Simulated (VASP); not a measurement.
# Band structure of NbP

NbP in the tetragonal space group I4₁md; a = 3.337 Å and c = 11.441 Å. The plot shows bands taken from an r²SCAN calculation by VASP (11 × 11 × 11 k-points). Zero is the Fermi level.

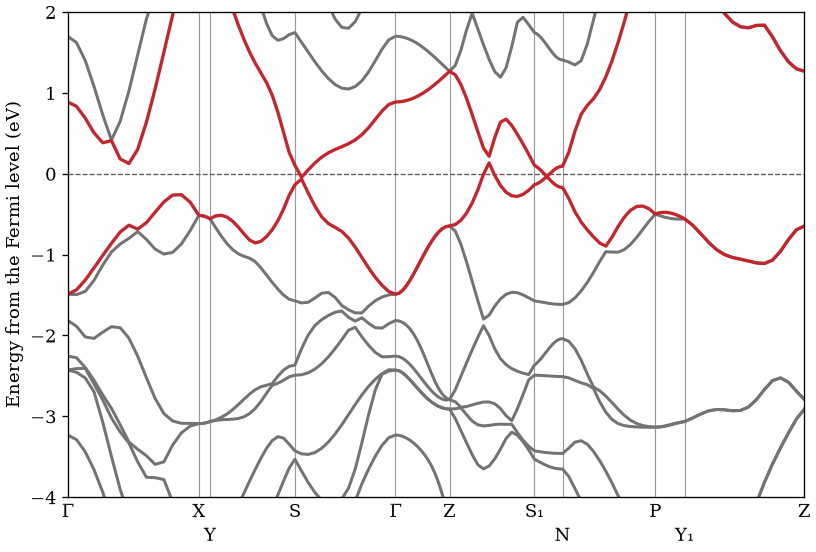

Two bands cross the Fermi level on these lines, so there is no gap. The lowest of them runs from −1.49 eV at Γ to 0.13 eV between Z and S₁ (about 47 % of the way from Z). Another, higher up, runs from −0.04 eV between S and Γ (about 7 % of the way from S) to 3.19 eV at P.

Run time: 18 min on 4 MPI ranks of AMD EPYC 7R43 (Zen 3), shared host (VASP, SCF and bands, r2SCAN, NbP, 4 atoms, k-mesh 11×11×11, cutoff 400 eV).
